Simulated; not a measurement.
Run report: HF, geometry relaxation

System: HF.
Method: RKS PBE0-D4/def2-TZVP.

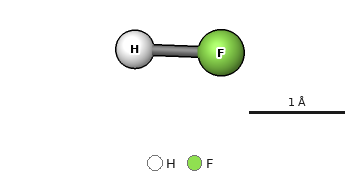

Figure 1. The input geometry (ball-and-stick view, seen at a tilt).

**Input file**
```yaml
crystal:
  periodic: [false, false, false]
  atoms:
    - {symbol: H, position_ang: [0.924502, 1.683608, -0.317683]}
    - {symbol: F, position_ang: [0.624029, 2.127357, -1.083699]}
basis:
  gaussian: {orbitals: def2-TZVP}
hamiltonian: {xc: pbe0, dispersion: d4}
relax: {f_tol: 0.005, max_steps: 200}
```

Command:
```bash
dft run in.yaml --threads 4 --pin off --events-out ev --progress --plain --max-ram 9574MiB
```

**The program's output**
```
Functional definition: PBE0
  name "PBE0"
  cite "Adamo & Barone, J. Chem. Phys. 110, 6158 (1999) doi:10.1063/1.478522"
  cite "Perdew, Burke & Ernzerhof, Phys. Rev. Lett. 77, 3865 (1996) doi:10.1103/PhysRevLett.77.3865"
  parent pbe
  parameter a = 0.25
  parameter kappa = 0.804
  parameter beta = 0.06672455060314922
  exchange = (1 - a)*pbe_x(kappa = kappa, mu = beta*pi^2/3) + a*exact_x
  correlation = pbe_c(beta = beta)
200 factors; their error is unknown
mean field evaluation 1: about -2730.4142 eV, gradient 3.1e1 eV
mean field evaluation 2: about -2729.1021 eV, gradient 4.6e1 eV
mean field evaluation 4: about -2731.7826 eV, gradient 1.3e-1 eV
mean field evaluation 8: about -2731.7953 eV, gradient 1.1e-2 eV
mean field -2731.79526639 eV, -100.3916243626 hartree, gradient 6.8e-6 eV, S^2 0.000000; 0 other end points of the search recorded, 0 dependent functions left out
the calculation of the forces begins
reference -2731.79527505 eV, -100.3916246806 hartree; 5, 5 occupied and 32, 32 virtual orbitals, 200 factors
relax step   1: F+E_penalty+E_count = -2731.79678454 eV  Δ(F+E_penalty+E_count) = +0.000e0 eV  max|allowed force component| = 6.986e-1 eV/Å  Δτ_max = 0.0000 Å  (21 SCF iters, accepted)
these checks for a lower state are left out or cut short: starts, cluster_reference, orbital_swaps, neighbouring_geometries, increment
200 factors; their error is unknown
mean field evaluation 16: about -2731.7887 eV, gradient 1.5e-3 eV
mean field -2731.80140911 eV, -100.3918501033 hartree, gradient 2.5e-5 eV, S^2 0.000000; 0 other end points of the search recorded, 0 dependent functions left out
the calculation of the forces begins
reference -2731.80141759 eV, -100.3918504151 hartree; 5, 5 occupied and 32, 32 virtual orbitals, 200 factors
relax step   2: F+E_penalty+E_count = -2731.80292342 eV  Δ(F+E_penalty+E_count) = -6.139e-3 eV  max|allowed force component| = 1.526e-1 eV/Å  Δτ_max = 0.0059 Å  (25 SCF iters, accepted)
these checks for a lower state are left out or cut short: starts, cluster_reference, orbital_swaps, neighbouring_geometries, increment
200 factors; their error is unknown
mean field -2731.80169956 eV, -100.3918607773 hartree, gradient 2.5e-5 eV, S^2 0.000000; 0 other end points of the search recorded, 0 dependent functions left out
the calculation of the forces begins
reference -2731.80170800 eV, -100.3918610873 hartree; 5, 5 occupied and 32, 32 virtual orbitals, 200 factors
relax step   3: F+E_penalty+E_count = -2731.80321282 eV  Δ(F+E_penalty+E_count) = -2.894e-4 eV  max|allowed force component| = 6.008e-3 eV/Å  Δτ_max = 0.0016 Å  (25 SCF iters, accepted)
these checks for a lower state are left out or cut short: starts, cluster_reference, orbital_swaps, neighbouring_geometries, increment
200 factors; their error is unknown
mean field evaluation 32: about -2731.7890 eV, gradient 2.0e-5 eV
mean field -2731.80169967 eV, -100.3918607812 hartree, gradient 2.5e-5 eV, S^2 0.000000; 0 other end points of the search recorded, 0 dependent functions left out
the calculation of the forces begins
reference -2731.80170811 eV, -100.3918610913 hartree; 5, 5 occupied and 32, 32 virtual orbitals, 200 factors
relax step   4: F+E_penalty+E_count = -2731.80321299 eV  Δ(F+E_penalty+E_count) = -1.759e-7 eV  max|allowed force component| = 4.663e-3 eV/Å  Δτ_max = 0.0001 Å  (25 SCF iters, accepted)
```

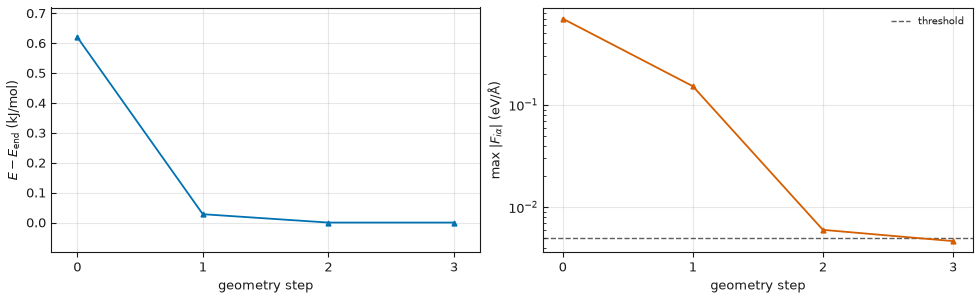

Figure 2. Progress of the relaxation, step by step (the first geometry is step 0 here and step 1 in the log). After 3 geometry steps the energy has fallen by 0.62 kJ/mol. The largest force component goes from 0.7 to 0.0047 eV/Å. The largest moves after the best rigid fit, 0.007 Å, are those of H1 and F2. Largest moves by element: F 0.007 Å, H 0.007 Å. Among the contacts that change: H1–F2 0.935 → 0.920 Å. (Atoms are counted from 1 in the order of the input.)

```
200 factors; their error is unknown
mean field -2731.80169967 eV, -100.3918607812 hartree, gradient 2.5e-5 eV, S^2 0.000000; 1 other end points of the search recorded, 0 dependent functions left out
the calculation of the forces begins
reference -2731.80170811 eV, -100.3918610913 hartree; 5, 5 occupied and 32, 32 virtual orbitals, 200 factors
Total energy: -2731.80322143 eV, -100.3919167049 hartree
Atom 0 at     0.922136     1.687102    -0.323714 Å, force    -0.001829     0.002701    -0.004663 eV/Å
Atom 1 at     0.626395     2.123863    -1.077668 Å, force     0.001829    -0.002701     0.004663 eV/Å
Dipole moment:     0.128838    -0.190272     0.328454 e Å
```

**Trajectory as extended XYZ (Å, eV, eV/Å), 4 frames, from step=1 to step=4**
```
2
Properties=species:S:1:pos:R:3:forces:R:3 step=1 energy=-2731.79678
H     0.9245    1.6836   -0.3177   -0.2740   0.4047  -0.6986
F     0.6240    2.1274   -1.0837    0.2740  -0.4047   0.6986
2
Properties=species:S:1:pos:R:3:forces:R:3 step=2 energy=-2731.80292
H     0.9226    1.6864   -0.3225   -0.0598   0.0884  -0.1526
F     0.6259    2.1246   -1.0789    0.0598  -0.0884   0.1526
2
Properties=species:S:1:pos:R:3:forces:R:3 step=3 energy=-2731.80321
H     0.9221    1.6872   -0.3238    0.0024  -0.0035   0.0060
F     0.6264    2.1238   -1.0776   -0.0024   0.0035  -0.0060
2
Properties=species:S:1:pos:R:3:forces:R:3 step=4 energy=-2731.80321
H     0.9221    1.6871   -0.3237   -0.0018   0.0027  -0.0047
F     0.6264    2.1239   -1.0777    0.0018  -0.0027   0.0047
```

**Results in brief**

| quantity | value |
| --- | --- |
| outcome | converged |
| total energy | −2731.8032 eV |
| mean-field energy | −2731.8017 eV |
| dispersion energy | −0.0015 eV |
| SCF solution under orbital rotations | stable |
| largest force (length of the vector) at the end | 0.006 eV/Å |
| dipole moment | 1.93 D |
| hardware | 4 threads of Intel Xeon @ 2.50GHz, 180 GiB of memory available, shared host |
| wall time | 2.9 s (CPU time 2.6 s) |
| peak memory | 0.55 GiB |
